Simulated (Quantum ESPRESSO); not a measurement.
# Bands by layer and vacuum level of monolayer P, strain -2 %

Aim: the bands that angle-resolved photoemission would see on monolayer P, strain -2 %, and the vacuum level.

Calculated with Quantum ESPRESSO 7.5; DFT, PBEsol, plane waves, ultrasoft GBRV pseudopotentials, scalar-relativistic.

**1. The starting structure**

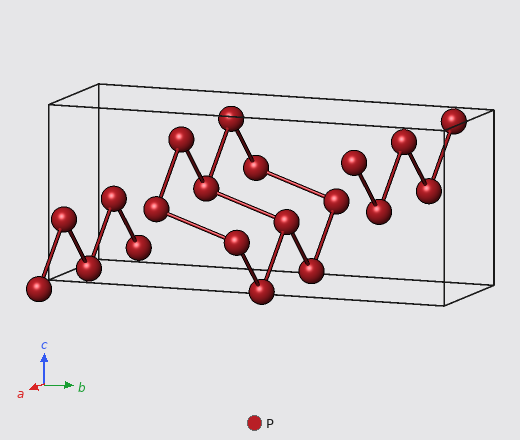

The cell as given, slightly off an axis (phosphorus red). 2×1×1 cells are drawn. This picture shows the conventional cell, with its axes. Some periodic images of atoms are drawn too.

As a file:

```cif
data_structure
_symmetry_space_group_name_H-M 'P 1'
_symmetry_Int_Tables_number 1
_cell_length_a 5.4980
_cell_length_b 5.4980
_cell_length_c 4.3793
_cell_angle_alpha 90.000
_cell_angle_beta 90.000
_cell_angle_gamma 144.893
_cell_volume 76.13
loop_
_atom_site_label
_atom_site_type_symbol
_atom_site_fract_x
_atom_site_fract_y
_atom_site_fract_z
_atom_site_occupancy
P1 P 0.39838 0.60162 0.41932 1
P2 P 0.10162 0.89838 0.91932 1
P3 P 0.60162 0.39838 0.58068 1
P4 P 0.89838 0.10162 0.08068 1
```

**2. The crystal that the slab is cut from**

The crystal itself, as given and without relaxation, is the reference for what the surface changes.

scf.in

```
&control
  calculation = 'scf'
  prefix = 'pes'
  outdir = './tmp'
  pseudo_dir = './pp'
  tprnfor = .true.
  tstress = .true.
/
&system
  ibrav = 0
  nat = 4
  ntyp = 1
  ecutwfc = 40.0
  ecutrho = 200.0
  occupations = 'smearing'
  nbnd = 14
  smearing = 'fd'
  degauss = 0.00147
/
&electrons
  conv_thr = 2.4e-08
  mixing_beta = 0.5
  electron_maxstep = 120
/
ATOMIC_SPECIES
P 30.9738 p_pbesol_v1.5.uspp.F.UPF
CELL_PARAMETERS angstrom
 1.658200000 -5.242000000 0.000000000
 1.658200000 5.242000000 0.000000000
 0.000000000 0.000000000 4.379300000
ATOMIC_POSITIONS crystal
P 0.398380000 0.601620000 0.419320000
P 0.101620000 0.898380000 0.919320000
P 0.601620000 0.398380000 0.580680000
P 0.898380000 0.101620000 0.080680000
K_POINTS automatic
8 8 6 0 0 0
```

On the command line:

```console
> OMP_NUM_THREADS=1 mpirun -n 4 pw.x -nk 4 -in scf.in > scf.out
```

The log of the run:

```text
Program PWSCF v.7.5 starts

     This program is part of the open-source Quantum ESPRESSO suite
     for quantum simulation of materials; please cite
         "P. Giannozzi et al., J. Phys.:Condens. Matter 21 395502 (2009);
         "P. Giannozzi et al., J. Phys.:Condens. Matter 29 465901 (2017);
         "P. Giannozzi et al., J. Chem. Phys. 152 154105 (2020);
          URL
     in publications or presentations arising from this work. More details at

     Parallel version (MPI & OpenMP), running on       4 processor cores
     Number of MPI processes:                 4
     Threads/MPI process:                     1

     MPI processes distributed on     1 nodes
     663030 MiB available memory on the printing compute node when the environment starts

     Current dimensions of program PWSCF are:
     Max number of different atomic species (ntypx) = 10
     Max number of k-points (npk) =  40000
     Max angular momentum in pseudopotentials (lmaxx) =  4
     Message from routine setup:
     using ibrav=0 with symmetry is DISCOURAGED, use correct ibrav instead

     K-points division:     npool     =       4
     Subspace diagonalization in iterative solution of the eigenvalue problem:
     a serial algorithm will be used

     G-vector sticks info
     --------------------
     sticks:   dense  smooth     PW     G-vecs:    dense   smooth      PW
     Sum         991     791    277                24535    17587    3535

     Using Slab Decomposition

     bravais-lattice index     =            0
     lattice parameter (alat)  =      10.3897  a.u.
     unit-cell volume          =     513.7658 (a.u.)^3
     number of atoms/cell      =            4
     number of atomic types    =            1
     number of electrons       =        20.00
     number of Kohn-Sham states=           14
     kinetic-energy cutoff     =      40.0000  Ry
     charge density cutoff     =     200.0000  Ry
     scf convergence threshold =      2.4E-08
     mixing beta               =       0.5000
     number of iterations used =            8  plain     mixing
     Exchange-correlation= SLA  PW   PSX  PSC
                           (   1   4  10   8   0   0   0)

     celldm(1)=  10.389746  celldm(2)=   0.000000  celldm(3)=   0.000000
     celldm(4)=   0.000000  celldm(5)=   0.000000  celldm(6)=   0.000000

     crystal axes: (cart. coord. in units of alat)
               a(1) = (   0.301600  -0.953435   0.000000 )
               a(2) = (   0.301600   0.953435   0.000000 )
               a(3) = (   0.000000   0.000000   0.796524 )

     reciprocal axes: (cart. coord. in units 2 pi/alat)
               b(1) = (  1.657827 -0.524420  0.000000 )
               b(2) = (  1.657827  0.524420 -0.000000 )
               b(3) = ( -0.000000  0.000000  1.255456 )

     PseudoPot. # 1 for P  read from file:
     ./pp/p_pbesol_v1.5.uspp.F.UPF
     Pseudo is Ultrasoft + core correction, Zval =  5.0
     Generated by new atomic code, or converted to UPF format
     Using radial grid of  903 points,  6 beta functions with:
                l(1) =   0
                l(2) =   0
                l(3) =   1
                l(4) =   1
                l(5) =   2
                l(6) =   2
     Q(r) pseudized with  8 coefficients,  rinner =    1.300   1.300   1.300
                                                       1.300   1.300

     atomic species   valence    mass     pseudopotential
     P                 5.00    30.97380     P ( 1.00)

      8 Sym. Ops., with inversion, found ( 4 have fractional translation)

   Cartesian axes

     site n.     atom                  positions (alat units)
         1        P      tau(   1) = (   0.3015996   0.1937761   0.3339983  )
         2        P      tau(   2) = (   0.3015996   0.7596586   0.7322600  )
         3        P      tau(   3) = (   0.3015996  -0.1937761   0.4625253  )
         4        P      tau(   4) = (   0.3015996  -0.7596586   0.0642635  )

     number of k points=    84  Fermi-Dirac smearing, width (Ry)=  0.0015
                       cart. coord. in units 2pi/alat
        k(    1) = (   0.0000000   0.0000000   0.0000000), wk =   0.0052083
        k(    2) = (   0.0000000   0.0000000   0.2092426), wk =   0.0104167
        k(    3) = (   0.0000000   0.0000000   0.4184852), wk =   0.0104167
        k(    4) = (   0.0000000   0.0000000  -0.6277278), wk =   0.0052083
        k(    5) = (   0.2072284   0.0655525   0.0000000), wk =   0.0208333
        k(    6) = (   0.2072284   0.0655525   0.2092426), wk =   0.0416667
        k(    7) = (   0.2072284   0.0655525   0.4184852), wk =   0.0416667
        k(    8) = (   0.2072284   0.0655525  -0.6277278), wk =   0.0208333
        k(    9) = (   0.4144567   0.1311049   0.0000000), wk =   0.0208333
        k(   10) = (   0.4144567   0.1311049   0.2092426), wk =   0.0416667
        k(   11) = (   0.4144567   0.1311049   0.4184852), wk =   0.0416667
        k(   12) = (   0.4144567   0.1311049  -0.6277278), wk =   0.0208333
        k(   13) = (   0.6216851   0.1966574   0.0000000), wk =   0.0208333
        k(   14) = (   0.6216851   0.1966574   0.2092426), wk =   0.0416667
        k(   15) = (   0.6216851   0.1966574   0.4184852), wk =   0.0416667
        k(   16) = (   0.6216851   0.1966574  -0.6277278), wk =   0.0208333
[...]
k(   77) = (  -0.0000000  -0.3933148   0.0000000), wk =   0.0104167
        k(   78) = (  -0.0000000  -0.3933148   0.2092426), wk =   0.0208333
        k(   79) = (  -0.0000000  -0.3933148   0.4184852), wk =   0.0208333
        k(   80) = (  -0.0000000  -0.3933148  -0.6277278), wk =   0.0104167
        k(   81) = (  -1.6578269   0.0000000   0.0000000), wk =   0.0052083
        k(   82) = (  -1.6578269   0.0000000   0.2092426), wk =   0.0104167
        k(   83) = (  -1.6578269   0.0000000   0.4184852), wk =   0.0104167
        k(   84) = (  -1.6578269   0.0000000  -0.6277278), wk =   0.0052083

     Dense  grid:    24535 G-vectors     FFT dimensions: (  48,  48,  40)

     Smooth grid:    17587 G-vectors     FFT dimensions: (  48,  48,  36)

     Estimated max dynamical RAM per process >      49.29 MB

     Estimated total dynamical RAM >     179.19 MB

     Initial potential from superposition of free atoms

     starting charge      19.9994, renormalised to      20.0000
     Starting wfcs are   16 randomized atomic wfcs

     total cpu time spent up to now is        1.4 secs

     per-process dynamical memory:    34.2 Mb

     Self-consistent Calculation

     iteration #  1     ecut=    40.00 Ry     beta= 0.50
     Davidson diagonalization with overlap
[...]
k = 0.4145 0.0000 0.2092 (  2198 PWs)   bands (ev):

[...]
k = 0.4145 0.0000 0.4185 (  2189 PWs)   bands (ev):

[...]
k = 0.4145 0.0000-0.6277 (  2182 PWs)   bands (ev):

[...]
k = 0.6217 0.0656 0.0000 (  2197 PWs)   bands (ev):

[...]
k = 0.6217 0.0656-0.6277 (  2190 PWs)   bands (ev):

[...]
k = 0.8289 0.1311 0.2092 (  2194 PWs)   bands (ev):

[...]
k = 0.8289 0.1311 0.4185 (  2196 PWs)   bands (ev):

[...]
k = 0.8289 0.1311-0.6277 (  2200 PWs)   bands (ev):

[...]
k =-0.6217-0.3278 0.0000 (  2194 PWs)   bands (ev):

[...]
k =-0.6217-0.3278 0.2092 (  2184 PWs)   bands (ev):

[...]
k =-0.6217-0.3278 0.4185 (  2189 PWs)   bands (ev):

[...]
k =-0.6217-0.3278-0.6277 (  2196 PWs)   bands (ev):

[...]
k =-0.4145-0.2622 0.0000 (  2199 PWs)   bands (ev):

[...]
k =-0.4145-0.2622 0.2092 (  2194 PWs)   bands (ev):

[...]
k =-0.4145-0.2622 0.4185 (  2199 PWs)   bands (ev):

[...]
k =-0.4145-0.2622-0.6277 (  2188 PWs)   bands (ev):

[...]
k =-0.2072-0.1967 0.0000 (  2201 PWs)   bands (ev):

[...]
k =-0.2072-0.1967 0.2092 (  2209 PWs)   bands (ev):

[...]
k =-0.2072-0.1967 0.4185 (  2199 PWs)   bands (ev):

[...]
k =-0.2072-0.1967-0.6277 (  2200 PWs)   bands (ev):

[...]
k = 0.0000-0.1311 0.0000 (  2206 PWs)   bands (ev):

[...]
k = 0.0000-0.1311 0.2092 (  2215 PWs)   bands (ev):

[...]
k = 0.0000-0.1311 0.4185 (  2201 PWs)   bands (ev):

[...]
k = 0.0000-0.1311-0.6277 (  2192 PWs)   bands (ev):

[...]
k = 0.8289 0.0000 0.0000 (  2174 PWs)   bands (ev):

[...]
k = 0.8289 0.0000 0.2092 (  2190 PWs)   bands (ev):

[...]
k = 0.8289 0.0000 0.4185 (  2195 PWs)   bands (ev):

[...]
k = 0.8289 0.0000-0.6277 (  2202 PWs)   bands (ev):

[...]
k = 1.0361 0.0656 0.0000 (  2179 PWs)   bands (ev):

[...]
k = 1.0361 0.0656 0.2092 (  2181 PWs)   bands (ev):

[...]
k = 1.0361 0.0656 0.4185 (  2191 PWs)   bands (ev):

[...]
k = 1.0361 0.0656-0.6277 (  2206 PWs)   bands (ev):

[...]
k =-0.4145-0.3933 0.0000 (  2191 PWs)   bands (ev):

[...]
k =-0.4145-0.3933 0.2092 (  2186 PWs)   bands (ev):

[...]
k =-0.4145-0.3933 0.4185 (  2191 PWs)   bands (ev):

[...]
k =-0.4145-0.3933-0.6277 (  2182 PWs)   bands (ev):

[...]
k =-0.2072-0.3278 0.0000 (  2196 PWs)   bands (ev):

[...]
k =-0.2072-0.3278 0.2092 (  2205 PWs)   bands (ev):

[...]
k =-0.2072-0.3278 0.4185 (  2193 PWs)   bands (ev):

[...]
k =-0.2072-0.3278-0.6277 (  2192 PWs)   bands (ev):

[...]
k = 0.0000-0.2622 0.0000 (  2208 PWs)   bands (ev):

[...]
k = 0.0000-0.2622 0.2092 (  2195 PWs)   bands (ev):

[...]
k = 0.0000-0.2622 0.4185 (  2194 PWs)   bands (ev):

[...]
k = 0.0000-0.2622-0.6277 (  2200 PWs)   bands (ev):

[...]
k = 1.2434-0.0000 0.0000 (  2192 PWs)   bands (ev):

[...]
k = 1.2434-0.0000 0.2092 (  2192 PWs)   bands (ev):

[...]
k = 1.2434-0.0000 0.4185 (  2193 PWs)   bands (ev):

[...]
k = 1.2434-0.0000-0.6277 (  2184 PWs)   bands (ev):

[...]
k =-0.2072-0.4589 0.0000 (  2194 PWs)   bands (ev):

[...]
k =-0.2072-0.4589 0.2092 (  2193 PWs)   bands (ev):

[...]
k =-0.2072-0.4589 0.4185 (  2185 PWs)   bands (ev):

[...]
k =-0.2072-0.4589-0.6277 (  2190 PWs)   bands (ev):

[...]
k =-0.0000-0.3933 0.0000 (  2204 PWs)   bands (ev):

    -8.1272  -5.7528  -1.8980   1.2755   2.1614   2.2047   3.3361   5.2528
[...]
k =-0.0000-0.3933 0.2092 (  2202 PWs)   bands (ev):

    -7.9738  -5.8434  -2.2321   0.4010   2.4037   3.2750   3.4631   5.1535
[...]
k =-0.0000-0.3933 0.4185 (  2188 PWs)   bands (ev):

    -7.5340  -6.2287  -2.4383  -0.9337   3.5236   3.8209   4.4487   4.8300
[...]
k =-0.0000-0.3933-0.6277 (  2190 PWs)   bands (ev):

    -6.8870  -6.8870  -1.9598  -1.9598   4.3284   4.3284   4.5182   4.5182
     6.0270   6.0270   8.9390   8.9390  10.3819  10.3845

          k =-1.6578 0.0000 0.0000 (  2202 PWs)   bands (ev):

    -8.0876  -5.8385  -1.8772   1.6320   1.8073   2.1046   3.3128   5.2952
     5.9374   7.4455   7.8478   8.1330   9.7276  10.3440

          k =-1.6578 0.0000 0.2092 (  2192 PWs)   bands (ev):

    -7.9357  -5.9095  -2.2395   0.3375   2.5748   3.1798   3.4411   5.1863
     6.4204   6.9346   8.0836   8.4887   9.3304  10.1782

          k =-1.6578 0.0000 0.4185 (  2200 PWs)   bands (ev):

    -7.5017  -6.2472  -2.5015  -1.0391   3.8033   4.1101   4.1302   4.8412
     6.0739   6.9552   8.3992   8.7969   9.4132  10.0929

          k =-1.6578 0.0000-0.6277 (  2184 PWs)   bands (ev):

    -6.8699  -6.8699  -2.0594  -2.0594   4.3210   4.3210   4.9592   4.9592
     5.9019   5.9019   8.8739   8.8739  10.0718  10.0718

     the Fermi energy is     7.5989 ev

!    total energy              =     -61.91243579 Ry
     estimated scf accuracy    <          4.9E-09 Ry
     smearing contrib. (-TS)   =      -0.00002215 Ry
     internal energy E=F+TS    =     -61.91241365 Ry

     The total energy is F=E-TS. E is the sum of the following terms:
     one-electron contribution =       8.53835085 Ry
     hartree contribution      =       5.51579076 Ry
     xc contribution           =     -23.45156331 Ry
     ewald contribution        =     -52.51499194 Ry

     convergence has been achieved in   8 iterations

     Forces acting on atoms (cartesian axes, Ry/au):

     atom    1 type  1   force =    -0.00000000    0.00272922    0.00221735
     atom    2 type  1   force =     0.00000000   -0.00272922    0.00221735
     atom    3 type  1   force =    -0.00000000   -0.00272922   -0.00221735
     atom    4 type  1   force =     0.00000000    0.00272922   -0.00221735

     Total force =     0.007033     Total SCF correction =     0.000111

     Computing stress (Cartesian axis) and pressure

          total   stress  (Ry/bohr**3)                   (kbar)     P=       -8.69
  -0.00010207  -0.00000000   0.00000000          -15.01       -0.00        0.00
  -0.00000000  -0.00000378   0.00000000           -0.00       -0.56        0.00
   0.00000000   0.00000000  -0.00007132            0.00        0.00      -10.49

     XML data file, charge density, pseudopotentials, collected wavefunctions

     Called by init_run:

     Called by electrons:

     Called by c_bands:

     Called by *egterg:

     Called by h_psi:
                                        0.00s GPU  (     927 calls)

     General routines

     Parallel routines

=------------------------------------------------------------------------------=
   JOB DONE.
=------------------------------------------------------------------------------=
```

The job ended after 12 s (4 MPI ranks of AMD EPYC 9R14 (Zen 4), shared host).

Numbers from this step:

```yaml
free_energy: -842.3616 eV
fermi_energy: 7.599 eV
pressure: -0.869 GPa
gap_on_the_k_mesh: 0.05764 eV
```

The run ends at a pressure of -0.87 GPa, with forces up to 0.090 eV/Å.

(Continued in part 2 of 5.)

[Logs are printed without paths, hosts, clocks, repeated set-up lines and the standing remarks that a program may print on its own settings, such as how far it seeks lower states.]

[Hosts, paths, dates, database ids (printed as entryN), source tags and the programs' standing remarks are cut or masked in the printed files.]

[Maps of the electrostatic potential energy from the unnamed code leave out the sawtooth potential of an applied field or a dipole correction, so their vacuum need not be flat; work functions include it.]
